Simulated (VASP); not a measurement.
# LiCl: NMR shieldings

What are the shielding tensors of LiCl? The cell is of the wurtzite type, one of the forms listed for this formula. The start is a computed cell from the Materials Project.

Main program and level: VASP 6.6.1; LDA; plane waves and PAW (Cl, Li_sv), in the first sound run; inputs show where later runs differ.

### 1. Starting point

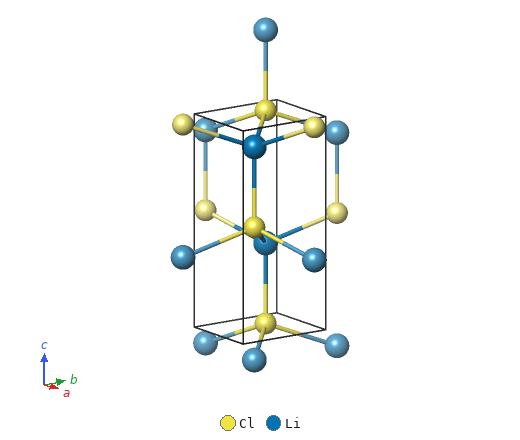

Start, viewed slightly off an axis; chlorine yellow, lithium blue. Some periodic images of atoms are drawn too.

Structure file:

```
Cl Li
1.0
     3.92488    0.00000    0.00000
    -1.96244    3.39905    0.00000
     0.00000    0.00000    6.35716
Cl Li
2 2
Direct
  0.33333 0.66667 0.99898
  0.66667 0.33333 0.49898
  0.33333 0.66667 0.37602
  0.66667 0.33333 0.87602
```

### 2. Ground state

A ground-state run shows first whether the cell has a gap, which the response steps need; its size sets how fine their mesh has to be.

File INCAR:

```
SYSTEM = LiCl
PREC = Accurate
ENCUT = 650
EDIFF = 1E-07
NELM = 100
ISMEAR = 0
SIGMA = 0.01
LREAL = .FALSE.
ALGO = Normal
GGA = CA
NBANDS = 16
LORBIT = 11
LWAVE = .FALSE.
LCHARG = .FALSE.
KPAR = 4
```

File POSCAR:

```
LiCl
1.0
    3.9248822083      0.0000000000      0.0000000000
   -1.9624411042      3.3990476993      0.0000000000
    0.0000000000      0.0000000000      6.3571610000
Cl Li
2 2
Direct
    0.3333333333      0.6666666667      0.9989840000
    0.6666666667      0.3333333333      0.4989840000
    0.3333333333      0.6666666667      0.3760170000
    0.6666666667      0.3333333333      0.8760170000
```

File KPOINTS:

```
Automatic mesh
0
Gamma
6 6 3
0 0 0
```

PAW data sets: Cl and Li_sv (PBE family, release 64).

Run with:

```console
mpirun -np 4 vasp_std
```

The program printed:

```text
[banner, memory and clock lines left out]
running    4 mpi-ranks, on    1 nodes
 distrk:  each k-point on    1 cores,    4 groups
 distr:  one band on    1 cores,    1 groups

 POSCAR found type information on POSCAR ClLi
 POSCAR found :  2 types and       4 ions
|                                                                             |
|               ----> ADVICE to this user running VASP <----                  |
|                                                                             |
|     You enforced a specific xc type in the INCAR file but a different       |
|     [... a line on the potential file left out ...]
|     I HOPE YOU KNOW WHAT YOU ARE DOING!                                     |
|                                                                             |

 LDA part: xc-table for (Slater(with rela. corr.)+CA(PZ))
 , standard interpolation
 POSCAR, INCAR and KPOINTS ok, starting setup
 FFT: planning ... GRIDC
 FFT: planning ... GRID_SOFT
 FFT: planning ... GRID
 WAVECAR not read
 entering main loop
       N       E                     dE             d eps       ncg     rms          rms(c)
DAV:   1     0.148250661790E+03    0.14825E+03   -0.10059E+04   448   0.138E+03
DAV:   2     0.138310623960E+00   -0.14811E+03   -0.14228E+03   576   0.284E+02
DAV:   3    -0.153443663976E+02   -0.15483E+02   -0.15423E+02   792   0.809E+01
DAV:   4    -0.162382162583E+02   -0.89385E+00   -0.89236E+00   680   0.175E+01
DAV:   5    -0.162889828882E+02   -0.50767E-01   -0.50761E-01   680   0.384E+00    0.282E+00
DAV:   6    -0.160505172408E+02    0.23847E+00   -0.43886E-01   584   0.329E+00    0.180E+00
DAV:   7    -0.160275373183E+02    0.22980E-01   -0.12146E-01   736   0.167E+00    0.974E-01
DAV:   8    -0.160297758331E+02   -0.22385E-02   -0.10663E-02   616   0.761E-01    0.160E-01
DAV:   9    -0.160299665944E+02   -0.19076E-03   -0.13517E-03   680   0.206E-01    0.725E-02
DAV:  10    -0.160301610514E+02   -0.19446E-03   -0.13295E-04   592   0.836E-02    0.153E-02
DAV:  11    -0.160301615276E+02   -0.47614E-06   -0.21004E-05   720   0.270E-02    0.437E-03
DAV:  12    -0.160301625487E+02   -0.10211E-05   -0.16434E-06   632   0.876E-03    0.148E-03
DAV:  13    -0.160301625583E+02   -0.95556E-08   -0.64753E-08   544   0.168E-03
   1 F= -.16030163E+02 E0= -.16030163E+02  d E =-.132783E-99
```

Run time: 12 s. Hardware: 4 MPI ranks of Intel Xeon Platinum 8488C (Sapphire Rapids), shared host; peak memory 0.81 GiB.

The logs omit lines about the potential files and the build; timing stands in the text.

From OUTCAR (step 2):

```text
ion  position               nearest neighbor table
   1  0.333  0.667  0.999-   3 2.40   4 2.40   4 2.40   4 2.40
   2  0.667  0.333  0.499-   4 2.40   3 2.40   3 2.40   3 2.40
   3  0.333  0.667  0.376-   1 2.40   2 2.40   2 2.40   2 2.40
   4  0.667  0.333  0.876-   2 2.40   1 2.40   1 2.40   1 2.40

  LATTYP: Found a hexagonal cell.
 ALAT       =     3.9248822083
 C/A-ratio  =     1.6197074619

 Subroutine GETGRP returns: Found 12 space group operations
 (whereof  6 operations were pure point group operations)

The static configuration has the point symmetry C_3v.
 The point group associated with its full space group is C_6v.

 Found     14 irreducible k-points:

   k-points           NKPTS =     14   k-points in BZ     NKDIM =     14   number of bands    NBANDS=     16

   dimension x,y,z NGX =    36 NGY =   36 NGZ =   54
   dimension x,y,z NGXF=    72 NGYF=   72 NGZF=  108

   ENCUT  =  650.0 eV  47.77 Ry    6.91 a.u.   8.16  8.16 13.22*2*pi/ulx,y,z

   NELECT =      20.0000    total number of electrons

 k-points in reciprocal lattice and weights: Automatic mesh
   0.00000000  0.00000000  0.00000000       0.009
   0.16666667  0.00000000  0.00000000       0.056
   0.33333333  0.00000000  0.00000000       0.056
   0.50000000  0.00000000  0.00000000       0.028
   0.16666667  0.16666667  0.00000000       0.056
   0.33333333  0.16666667  0.00000000       0.111
   0.33333333  0.33333333  0.00000000       0.019
   0.00000000  0.00000000  0.33333333       0.019
   0.16666667  0.00000000  0.33333333       0.111
[...]
0.33333333  0.16666667  0.33333333       0.222
   0.33333333  0.33333333  0.33333333       0.037

 average (electrostatic) potential at core
       1 -94.3716       2 -94.3716       3 -62.5455       4 -62.5455

 E-fermi :  -1.4063

 k-point     1 :       0.0000    0.0000    0.0000
  band No.  band energies     occupation
    ...
      6      -1.8878      2.00000
      7      -1.8878      2.00000
      8      -1.5732      2.00000
      9      -1.5732      2.00000
     10      -1.5546      2.00000
     11       3.9677      0.00000
     12       6.2727      0.00000
     13       8.1515      0.00000
     14       8.1515      0.00000
     15       8.5066      0.00000
    ...

 k-point     2 :       0.1667    0.0000    0.0000
  band No.  band energies     occupation
    ...
      6      -2.2902      2.00000
      7      -2.0405      2.00000
      8      -2.0057      2.00000
      9      -1.6381      2.00000
     10      -1.6345      2.00000
     11       4.5692      0.00000
     12       6.8112      0.00000
     13       7.8927      0.00000
     14       8.1117      0.00000
     15       8.5155      0.00000
    ...

 k-point     3 :       0.3333    0.0000    0.0000
  band No.  band energies     occupation
    ...
      6      -2.9078      2.00000
      7      -2.6547      2.00000
      8      -2.3008      2.00000
      9      -1.8785      2.00000
     10      -1.7837      2.00000
     11       5.5391      0.00000
     12       6.6961      0.00000
     13       7.0407      0.00000
     14       8.6001      0.00000
     15       8.6246      0.00000
    ...

  Total       -1.3942700     -1.3942700     -1.4815626      0.0000000      0.0000000      0.0000000
  in kB      -26.3396725    -26.3396725    -27.9887489      0.0000000      0.0000000      0.0000000
  external PRESSURE =     -26.8893646 kB  Pullay stress =       0.0000000 kB

  energy-cutoff  :      650.00
  volume of cell :       84.81
      direct lattice vectors                 reciprocal lattice vectors
     3.924882208  0.000000000  0.000000000     0.254784716  0.147100025  0.000000000
    -1.962441104  3.399047699  0.000000000     0.000000000  0.294200049  0.000000000
     0.000000000  0.000000000  6.357161000     0.000000000  0.000000000  0.157302922

 POSITION                                       TOTAL-FORCE (eV/Angst)
 -----------------------------------------------------------------------------------
     -0.00000      2.26603      6.35070        -0.000000      0.000000     -0.015857
      1.96244      1.13302      3.17212         0.000000     -0.000000     -0.015857
     -0.00000      2.26603      2.39040        -0.000000      0.000000      0.015857
      1.96244      1.13302      5.56898         0.000000     -0.000000      0.015857
 -----------------------------------------------------------------------------------
    total drift:                               -0.000000      0.000000      0.000410

  FREE ENERGIE OF THE ION-ELECTRON SYSTEM (eV)
  ---------------------------------------------------
  free  energy   TOTEN  =       -16.0301625583 eV

  energy  without entropy=      -16.0301625583  energy(sigma->0) =      -16.03016256

 total charge
# of ion       s       p       d       tot
------------------------------------------
    1        1.570   3.534   0.000   5.104
    2        1.570   3.534   0.000   5.104
    3        2.015   0.058   0.000   2.072
    4        2.015   0.058   0.000   2.072
--------------------------------------------------
tot          7.169   7.184   0.000  14.353

[... 3 further parts left out ...]
```

The gap is read on the k-mesh alone, so it is an upper bound where the band edges lie off the mesh. The PAW data sets were made with PBE, though LDA sets exist; this is a small mismatch.

A gap read on the k-mesh alone can miss the band edges.

Numbers from this step:

| Property | Result |
| --- | --- |
| free energy (TOTEN) | -16.03 eV |
| Fermi energy | -1.406 eV |
| pressure | -2.689 GPa |
| gap on the k-mesh | 5.522 eV |
| least direct gap on the k-mesh | 5.522 eV |

The cell has a gap of 5.52 eV on this mesh and a pressure of -2.7 GPa, which holds the misfit of the given cell and coordinates with this functional, and any error of cutoff, mesh and data sets.

(Continued in part 2 of 3.)

[Lines on the potential files, build, host, timing and source positions are cut from VASP's logs without a mark.]

[Logs are printed without paths, hosts, clocks, repeated set-up lines and the standing remarks that a program may print on its own settings, such as how far it seeks lower states.]

[Hosts, paths, dates, database ids (printed as entryN), source tags and the programs' standing remarks are cut or masked in the printed files.]
